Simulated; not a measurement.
**Single-point calculation of CH4NS (charge +1)**

System: CH4NS, charge +1.
Method: RKS PBE0-D4/def2-TZVPP.

The geometry comes from this level: PBE0-D4/def2-TZVP.

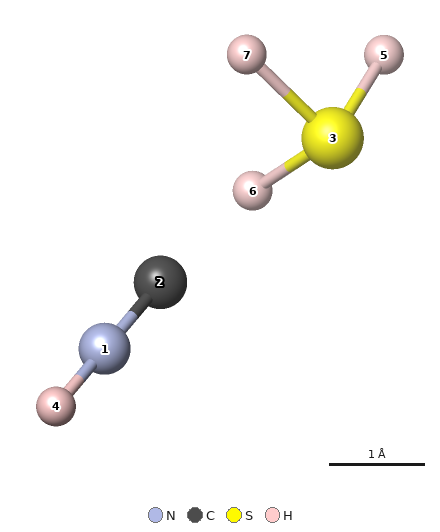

*The structure as given in the input (ball-and-stick view, seen at a tilt; atoms are numbered from 1 in the order of the input).*

Input
```yaml
crystal:
  periodic: [false, false, false]
  atoms:
    - {symbol: N, position_ang: [-1.675271, 1.271968, -0.494741]}
    - {symbol: C, position_ang: [-0.845259, 0.642654, -0.000488]}
    - {symbol: S, position_ang: [0.978009, -0.750853, 1.607575]}
    - {symbol: H, position_ang: [-2.397410, 1.819103, -0.924679]}
    - {symbol: H, position_ang: [2.012911, -1.530963, 2.030129]}
    - {symbol: H, position_ang: [0.541416, -1.643368, 0.695562]}
    - {symbol: H, position_ang: [1.727014, -0.051494, 0.730732]}
basis:
  gaussian: {orbitals: def2-TZVPP}
total_charge: 1
hamiltonian: {xc: pbe0, dispersion: d4}
output: {orbitals: {seedname: orbitals}}
```

Machine: 2 threads of Intel Xeon, 11 GiB of memory available, shared host.

Command:
```bash
dft run in.yaml --threads 2 --pin off --events-out ev --progress --plain --max-ram 4352MiB
```

The program's output
```
Functional definition: PBE0
  name "PBE0"
  cite "Adamo & Barone, J. Chem. Phys. 110, 6158 (1999) doi:10.1063/1.478522"
  cite "Perdew, Burke & Ernzerhof, Phys. Rev. Lett. 77, 3865 (1996) doi:10.1103/PhysRevLett.77.3865"
  parent pbe
  parameter a = 0.25
  parameter kappa = 0.804
  parameter beta = 0.06672455060314922
  exchange = (1 - a)*pbe_x(kappa = kappa, mu = beta*pi^2/3) + a*exact_x
  correlation = pbe_c(beta = beta)
886 factors; their error is unknown
mean field evaluation 1: about -13404.5883 eV, gradient 6.3e1 eV
mean field evaluation 2: about -13399.1379 eV, gradient 7.8e1 eV
mean field evaluation 4: about -13412.3244 eV, gradient 3.9e0 eV
mean field evaluation 8: about -13412.3578 eV, gradient 2.6e-2 eV
mean field evaluation 16: about -13412.3761 eV, gradient 5.2e-5 eV
mean field -13412.37612745 eV, -492.8957314486 hartree, gradient 5.2e-5 eV, S^2 0.000000; 0 other end points of the search recorded, 0 dependent functions left out
reference -13412.37615274 eV, -492.8957323780 hartree; 16, 16 occupied and 144, 144 virtual orbitals, 886 factors
Total energy: -13412.43785978 eV, -492.8980000701 hartree
```

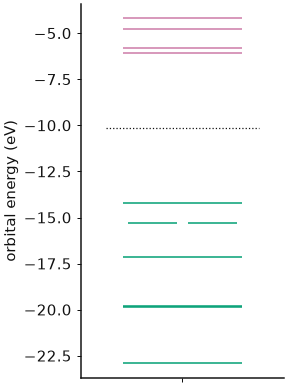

*Orbital energies near the frontier; the dotted line parts filled from empty levels, and levels within 0.02 eV of each other stand side by side.*

Highest filled −14.21 eV, lowest empty −6.05 eV, 8.16 eV apart.

Key numbers

```csv
quantity,value
outcome,converged
total energy,−13412.4379 eV
mean-field energy,−13412.3762 eV
dispersion energy,−0.0617 eV
SCF solution under orbital rotations,stable
HOMO,−14.21 eV
LUMO,−6.05 eV
wall time,1.5 s (CPU time 2.6 s)
peak memory,0.28 GiB
```
